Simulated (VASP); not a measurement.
# SiSnGe with optB86b-vdW: from relaxation to properties, part 4 of 6

Wanted: the relaxed cell of SiSnGe and its properties. The cell is invented: it takes the structure of a Materials Project entry for SrSiGe (space group 187 there), with some of its atoms replaced by other elements, volume scaled by an estimate. It may not be a known or stable phase.

VASP 6.6.1, plane waves and PAW; the level of theory is named at each step.

So far. Step 4 (Second relaxation): It ends with forces that vanish by symmetry and a pressure of -0.03 GPa. Step 5 (Density, ELF and potential (optB86b-vdW)): In this run the pressure is -0.02 GPa, small enough to go on. The relaxed cell has a = 4.595, c = 3.414 Å (conventional setting).

### Step 6. Bands along the symmetry lines (optB86b-vdW)

Level of this step: optB86b-vdW; plane waves and PAW (Sn_d, Ge_d, Si); invented cell (VASP).

Levels along the symmetry lines show where the bands peak and cross; KPOINTS_OPT computes them in the converged potential.

File INCAR:

```
SYSTEM = SiSnGe
PREC = Accurate
ENCUT = 410
EDIFF = 1E-06
NELM = 100
ISMEAR = 0
SIGMA = 0.05
LREAL = .FALSE.
ALGO = Normal
GGA = MK
AGGAC = 0
LUSE_VDW = .TRUE.
PARAM1 = 0.1234
PARAM2 = 1
LASPH = .TRUE.
NBANDS = 29
LORBIT = 11
LWAVE = .FALSE.
LCHARG = .FALSE.
```

File POSCAR:

```
SiSnGe
1.0
    4.5946423539      0.0000000000      0.0000000000
   -2.2973211770      3.9790770359      0.0000000000
    0.0000000000      0.0000000000      3.4139887757
Sn Ge Si
1 1 1
Direct
    0.6666666700      0.3333333300      0.0000000000
    0.0000000000      0.0000000000      0.5000000000
    0.3333333300      0.6666666700      0.5000000000
```

File KPOINTS:

```
Automatic mesh
0
Gamma
6 6 7
0 0 0
```

File KPOINTS_OPT:

```
Line mode
16
Line-mode
Reciprocal
  0.00000000   0.00000000   0.00000000 GAMMA
  0.50000000   0.00000000   0.00000000 M

  0.50000000   0.00000000   0.00000000 M
  0.33333333   0.33333333   0.00000000 K

  0.33333333   0.33333333   0.00000000 K
  0.00000000   0.00000000   0.00000000 GAMMA

  0.00000000   0.00000000   0.00000000 GAMMA
  0.00000000   0.00000000   0.50000000 A

  0.00000000   0.00000000   0.50000000 A
  0.50000000   0.00000000   0.50000000 L

  0.50000000   0.00000000   0.50000000 L
  0.33333333   0.33333333   0.50000000 H

  0.33333333   0.33333333   0.50000000 H
  0.00000000   0.00000000   0.50000000 A

  0.50000000   0.00000000   0.50000000 L
  0.50000000   0.00000000   0.00000000 M

  0.33333333   0.33333333   0.00000000 K
  0.33333333   0.33333333   0.50000000 H
```

PAW data sets: Sn_d, Ge_d and Si (PBE family, release 64).

Command:

```
mpirun -np 1 vasp_std
```

Output:

```text
[... set-up lines as in an earlier step ...]
 entering main loop
       N       E                     dE             d eps       ncg     rms          rms(c)
DAV:   1     0.247318651152E+03    0.24732E+03   -0.12693E+04  1991   0.195E+03
DAV:   2     0.315800640613E+02   -0.21574E+03   -0.20409E+03  1632   0.513E+02
DAV:   3    -0.386873953596E+01   -0.35449E+02   -0.34949E+02  1822   0.123E+02
DAV:   4    -0.514548315846E+01   -0.12767E+01   -0.12754E+01  1961   0.259E+01
DAV:   5    -0.517365044844E+01   -0.28167E-01   -0.28165E-01  1962   0.413E+00    0.267E+00
DAV:   6    -0.509143617140E+01    0.82214E-01   -0.66751E-02  2169   0.251E+00    0.153E+00
DAV:   7    -0.507364501807E+01    0.17791E-01   -0.37870E-02  2113   0.137E+00    0.340E-01
DAV:   8    -0.507251780378E+01    0.11272E-02   -0.61801E-03  2080   0.613E-01    0.963E-02
DAV:   9    -0.507251474452E+01    0.30593E-05   -0.47423E-04  1950   0.134E-01    0.576E-02
DAV:  10    -0.507251529683E+01   -0.55231E-06   -0.47312E-05  2271   0.511E-02    0.207E-02
DAV:  11    -0.507251728277E+01   -0.19859E-05   -0.57079E-06  1817   0.192E-02    0.403E-03
DAV:  12    -0.507251708584E+01    0.19693E-06   -0.91939E-07  1200   0.102E-02
   1 F= -.50725171E+01 E0= -.50722854E+01  d E =-.463280E-03
 Start KPOINTS_OPT (optional k-point list driver)
k-point batch [1-28\144]
       N       E                     dE             ncg
DAV:   1    -0.283152435179E+03   -0.13371E+05     1989
DAV:   2    -0.646672107263E+04   -0.61836E+04     1645
DAV:   3    -0.751809227895E+04   -0.10514E+04     1850
DAV:   4    -0.755849473518E+04   -0.40402E+02     1976
DAV:   5    -0.755938050308E+04   -0.88577E+00     1922
DAV:   6    -0.755941742416E+04   -0.36921E-01     2158
DAV:   7    -0.755941949439E+04   -0.20702E-02     2223
DAV:   8    -0.755941951318E+04   -0.18783E-04     1839
DAV:   9    -0.755941951343E+04   -0.25366E-06     1203
[...]
k-point batch [141-144\144]
       N       E                     dE             ncg
DAV:   1     0.199798324586E+05   -0.44972E+04      276
DAV:   2     0.190656060303E+05   -0.91423E+03      232
DAV:   3     0.189142786504E+05   -0.15133E+03      247
DAV:   4     0.189084130034E+05   -0.58656E+01      312
DAV:   5     0.189082839042E+05   -0.12910E+00      294
DAV:   6     0.189082794888E+05   -0.44154E-02      328
DAV:   7     0.189082793236E+05   -0.16513E-03      315
DAV:   8     0.189082793229E+05   -0.75526E-06      288
```

Wall time 2.8 min (1 MPI rank of AMD EPYC 7R43, shared host); peak memory 0.31 GiB.

From OUTCAR (step 6):

```text
   k-points           NKPTS =     28   k-points in BZ     NKDIM =     28   number of bands    NBANDS=     29

   NELECT =      32.0000    total number of electrons

 E-fermi :   7.6785

 k-point     1 :       0.0000    0.0000    0.0000
  band No.  band energies     occupation
    ...
     14       5.0433      2.00000
     15       5.0433      2.00000
     16       5.6590      2.00000
     17       5.6590      2.00000
     18       7.5881      1.98946
     19      11.6507      0.00000
     20      13.6439      0.00000
     21      15.5476      0.00000
     22      16.7582      0.00000
     23      16.7582      0.00000
    ...

Total vdW correction in eV:      5.2500231

  Total       -0.0001809     -0.0001809      0.0036010      0.0000000      0.0000000      0.0000000
  in kB       -0.0046441     -0.0046441      0.0924361      0.0000000      0.0000000      0.0000000
  external PRESSURE =       0.0277160 kB  Pullay stress =       0.0000000 kB

 POSITION                                       TOTAL-FORCE (eV/Angst)
 -----------------------------------------------------------------------------------
      2.29732      1.32636      0.00000        -0.000000      0.000000      0.000000
      0.00000      0.00000      1.70699         0.000000      0.000000      0.000000
     -0.00000      2.65272      1.70699         0.000000      0.000000      0.000000
 -----------------------------------------------------------------------------------
    total drift:                               -0.000014      0.000008      0.000000

  FREE ENERGIE OF THE ION-ELECTRON SYSTEM (eV)
  ---------------------------------------------------
  free  energy   TOTEN  =        -5.0725170858 eV

  energy  without entropy=       -5.0720538054  energy(sigma->0) =       -5.07228545

Total vdW correction in eV:      5.2500141

[... 8 parts as in an earlier step ...]

[... 8 further parts left out ...]
```

Spin-orbit coupling is off here; with elements this heavy it splits and shifts levels by tenths of an eV or more.

Numbers from this step:

| Quantity | Value |
| --- | --- |
| bands | 29 |
| pressure | 0.002772 GPa |

The electronic bands at the labelled points (eV, zero at the Fermi level; # counts the bands kept):

| point | #3 | #4 | #5 | #6 | #7 | #8 | #9 | #10 |
| --- | --- | --- | --- | --- | --- | --- | --- | --- |
| Γ | -3.73 | -2.64 | -2.64 | -2.02 | -2.02 | -0.09 | 3.97 | 5.97 |
| M | -5.74 | -4.76 | 2.07 | 2.38 | 2.45 | 3.16 | 3.91 | 4.43 |
| K | -8.97 | -0.47 | 0.17 | 0.58 | 2.66 | 2.78 | 3.79 | 4.50 |
| Γ | -3.73 | -2.64 | -2.64 | -2.02 | -2.02 | -0.09 | 3.97 | 5.97 |
| A | -2.52 | -1.61 | -1.61 | 0.39 | 0.56 | 0.94 | 1.33 | 1.33 |
| L | -6.40 | -4.65 | -2.66 | -2.63 | -0.71 | 0.04 | 4.72 | 5.70 |
| H | -6.08 | -5.35 | -3.89 | -3.78 | 1.92 | 2.46 | 2.97 | 4.38 |
| A | -2.52 | -1.61 | -1.61 | 0.39 | 0.56 | 0.94 | 1.33 | 1.33 |
| jump to L | -6.40 | -4.65 | -2.66 | -2.63 | -0.71 | 0.04 | 4.72 | 5.70 |
| M | -5.74 | -4.76 | 2.07 | 2.38 | 2.45 | 3.16 | 3.91 | 4.43 |
| jump to K | -8.97 | -0.47 | 0.17 | 0.58 | 2.66 | 2.78 | 3.79 | 4.50 |
| H | -6.08 | -5.35 | -3.89 | -3.78 | 1.92 | 2.46 | 2.97 | 4.38 |

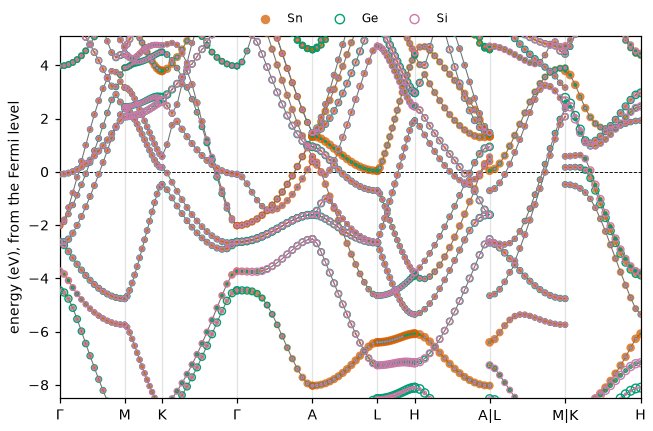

Electronic bands along the path; dots are coloured as in the legend, and their area grows with the weight.

There is no gap at this level.

### Step 7. Density of states (optB86b-vdW)

A density of states needs more k-points than a total energy; ISMEAR = -5 takes tetrahedra, and LORBIT projects the states on the PAW spheres. The mesh is finer than in the run before.

Changes to INCAR since step 6:

```diff
@@ -5,3 +5,3 @@
 NELM = 100
-ISMEAR = 0
+ISMEAR = -5
 SIGMA = 0.05
@@ -19 +19,2 @@
 LCHARG = .FALSE.
+NEDOS = 2001
```

POSCAR is that of step 6.

File KPOINTS:

```
Automatic mesh
0
Gamma
8 8 10
0 0 0
```

Command:

```
mpirun -np 1 vasp_std
```

Output:

```text
[... set-up lines as in an earlier step ...]
 entering main loop
       N       E                     dE             d eps       ncg     rms          rms(c)
DAV:   1     0.249359110932E+03    0.24936E+03   -0.12773E+04  4246   0.197E+03
DAV:   2     0.325805005343E+02   -0.21678E+03   -0.20435E+03  3512   0.523E+02
DAV:   3    -0.379803727535E+01   -0.36379E+02   -0.35872E+02  3939   0.124E+02
DAV:   4    -0.514548814773E+01   -0.13475E+01   -0.13458E+01  4215   0.265E+01
DAV:   5    -0.517506355909E+01   -0.29575E-01   -0.29606E-01  4135   0.426E+00    0.268E+00
DAV:   6    -0.508979038667E+01    0.85273E-01   -0.66656E-02  4711   0.257E+00    0.153E+00
DAV:   7    -0.507389087559E+01    0.15900E-01   -0.36044E-02  4563   0.129E+00    0.384E-01
DAV:   8    -0.507221404157E+01    0.16768E-02   -0.58170E-03  4441   0.585E-01    0.967E-02
DAV:   9    -0.507227128140E+01   -0.57240E-04   -0.47558E-04  4465   0.143E-01    0.570E-02
DAV:  10    -0.507224743383E+01    0.23848E-04   -0.59827E-05  4746   0.589E-02    0.211E-02
DAV:  11    -0.507223753928E+01    0.98945E-05   -0.89801E-06  4662   0.225E-02    0.430E-03
DAV:  12    -0.507224395570E+01   -0.64164E-05   -0.13595E-06  3216   0.122E-02    0.307E-03
DAV:  13    -0.507224244961E+01    0.15061E-05   -0.21869E-07  2305   0.469E-03    0.597E-04
DAV:  14    -0.507224199374E+01    0.45587E-06   -0.42119E-08  2215   0.137E-03
   1 F= -.50722420E+01 E0= -.50722420E+01  d E =0.000000E+00
 -----------------------------------------------------------------------------
|                                                                             |
|           W    W    AA    RRRRR   N    N  II  N    N   GGGG   !!!           |
|           W    W   A  A   R    R  NN   N  II  NN   N  G    G  !!!           |
|           W    W  A    A  R    R  N N  N  II  N N  N  G       !!!           |
|           W WW W  AAAAAA  RRRRR   N  N N  II  N  N N  G  GGG   !            |
|           WW  WW  A    A  R   R   N   NN  II  N   NN  G    G                |
|           W    W  A    A  R    R  N    N  II  N    N   GGGG   !!!           |
|                                                                             |
|     Tetrahedron method does not include variations of the Fermi             |
|     occupations, so forces and stress will be inaccurate. We suggest        |
|     using a different smearing scheme ISMEAR = 1 or 2 for metals in         |
|     relaxations.                                                            |
|                                                                             |
 -----------------------------------------------------------------------------
```

Wall time 1.7 min (1 MPI rank); peak memory 0.34 GiB.

From OUTCAR (step 7):

```text
   k-points           NKPTS =     60   k-points in BZ     NKDIM =     60   number of bands    NBANDS=     29

   NELECT =      32.0000    total number of electrons

 E-fermi :   7.7591

 k-point     1 :       0.0000    0.0000    0.0000
  band No.  band energies     occupation
    ...
     14       5.0511      2.00000
     15       5.0511      2.00000
     16       5.6573      2.00000
     17       5.6573      2.00000
     18       7.5916      2.42325
     19      11.6527      0.00000
     20      13.6561      0.00000
     21      15.5334      0.00000
     22      16.7642      0.00000
     23      16.7642      0.00000
    ...

Total vdW correction in eV:      5.2530088

  Total        0.1408757      0.1408757      0.2332527     -0.0000000      0.0000000      0.0000000
  in kB        3.6161849      3.6161849      5.9874382     -0.0000000      0.0000000      0.0000000
  external PRESSURE =       4.4066027 kB  Pullay stress =       0.0000000 kB

 POSITION                                       TOTAL-FORCE (eV/Angst)
 -----------------------------------------------------------------------------------
      2.29732      1.32636      0.00000         0.000000     -0.000000      0.000000
      0.00000      0.00000      1.70699        -0.000000      0.000000      0.000000
     -0.00000      2.65272      1.70699        -0.000000      0.000000      0.000000
 -----------------------------------------------------------------------------------
    total drift:                               -0.000014      0.000008      0.000000

  FREE ENERGIE OF THE ION-ELECTRON SYSTEM (eV)
  ---------------------------------------------------
  free  energy   TOTEN  =        -5.0722419937 eV

  energy  without entropy=       -5.0722419937  energy(sigma->0) =       -5.07224199

Total vdW correction in eV:      5.2530076

[... 6 parts as in an earlier step ...]

[... 10 further parts left out ...]
```

With tetrahedra the forces and stress of a metal are not exact derivatives of the energy.

This step gave:

```yaml
scf_cycles: 14
irreducible_k_points: 60
free_energy_toten: -5.072 eV
fermi_energy: 7.759 eV
pressure: 0.4407 GPa
dos_at_the_fermi_level: 1.644 states/eV/cell
```

The density of states has structure finer than the step of the table below, so its rows give means over 1 eV, whole bins alone (the curve runs from -12.0 to 8.00 eV). Peaks (eV: height): total 3.9: 1.95, 4.5: 3.14, 5.8: 2.53, 6.3: 2.11; Sn p 1.0: 0.349, 4.5: 0.465, 5.8: 0.471, 6.3: 0.363; Ge p 3.9: 0.271, 4.5: 0.475, 5.8: 0.356, 6.3: 0.336; Si p 3.9: 0.226, 4.5: 0.354, 5.8: 0.278, 6.3: 0.264; Sn s -10.5: 0.0897, -7.0: 0.412, -6.4: 0.395, -3.1: 0.100.

States under -12.0 eV and over 8.0 eV are left out. The density of states by energy, zero at the Fermi level; means over each step; values in states/eV/cell:

| energy (eV) | total | Sn p | Ge p | Si p | Sn s | Si s | Ge s |
| --- | --- | --- | --- | --- | --- | --- | --- |
| -11 | 0.601 | 0.0132 | 0.00646 | 0.00629 | 0.0731 | 0.0591 | 0.151 |
| -10 | 0.743 | 0.0223 | 0.00914 | 0.0116 | 0.0553 | 0.0684 | 0.230 |
| -9 | 0.782 | 0.0195 | 0.0246 | 0.0150 | 0.0876 | 0.0834 | 0.188 |
| -8 | 0.743 | 0.0220 | 0.0373 | 0.0172 | 0.134 | 0.0887 | 0.0914 |
| -7 | 1.17 | 0.0272 | 0.0553 | 0.0284 | 0.291 | 0.121 | 0.130 |
| -6 | 1.18 | 0.0234 | 0.0477 | 0.0249 | 0.288 | 0.158 | 0.146 |
| -5 | 0.474 | 0.0226 | 0.0306 | 0.0191 | 0.0593 | 0.0713 | 0.0565 |
| -4 | 1.17 | 0.136 | 0.146 | 0.0979 | 0.0550 | 0.0453 | 0.0394 |
| -3 | 1.32 | 0.136 | 0.186 | 0.129 | 0.0780 | 0.0286 | 0.0328 |
| -2 | 1.38 | 0.162 | 0.174 | 0.123 | 0.0685 | 0.0452 | 0.0454 |
| -1 | 1.42 | 0.181 | 0.172 | 0.132 | 0.0495 | 0.0502 | 0.0537 |
| 0 | 1.63 | 0.225 | 0.205 | 0.168 | 0.0466 | 0.0440 | 0.0486 |
| 1 | 1.62 | 0.277 | 0.203 | 0.156 | 0.0319 | 0.0399 | 0.0352 |
| 2 | 1.57 | 0.273 | 0.196 | 0.161 | 0.0306 | 0.0368 | 0.0367 |
| 3 | 1.51 | 0.244 | 0.203 | 0.166 | 0.0353 | 0.0369 | 0.0344 |
| 4 | 1.81 | 0.269 | 0.256 | 0.207 | 0.0388 | 0.0276 | 0.0249 |
| 5 | 1.88 | 0.302 | 0.287 | 0.219 | 0.0255 | 0.0230 | 0.0177 |
| 6 | 2.03 | 0.353 | 0.301 | 0.239 | 0.0137 | 0.0161 | 0.0129 |
| 7 | 1.30 | 0.173 | 0.168 | 0.135 | 0.00963 | 0.00927 | 0.00795 |

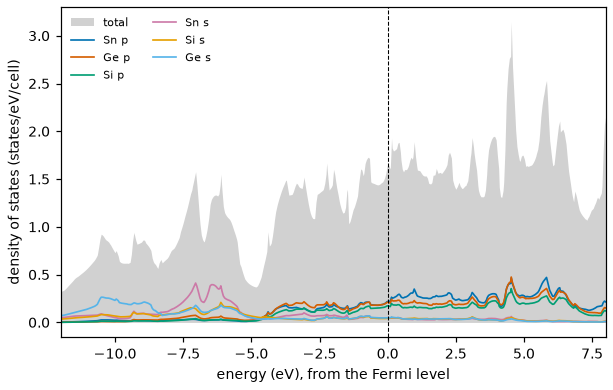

Density of states against energy.

The finer mesh and the other smearing move the Fermi level by +0.08 eV from the 6×6×7 run, one measure of the sampling error in the zero of the bands above. Of the states within 0.3 eV of the Fermi level, the largest shares in the PAW spheres are Sn p 13 %, Ge p 13 % and Si p 10 %. The rest lies in smaller channels or between the spheres.

(Continued in part 5 of 6.)

[Lines on the potential files, build, host, timing and source positions are cut from VASP's logs without a mark.]

[Logs are printed without paths, hosts, clocks, repeated set-up lines and the standing remarks that a program may print on its own settings, such as how far it seeks lower states.]

[Hosts, paths, dates, database ids (printed as entryN), source tags and the programs' standing remarks are cut or masked in the printed files.]

[A measured line is paired with the nearest computed mode of its activity, which favours agreement.]

[In band tables of VASP the shares of atoms and orbitals are scaled to a sum of 1 inside the atoms' spheres.]
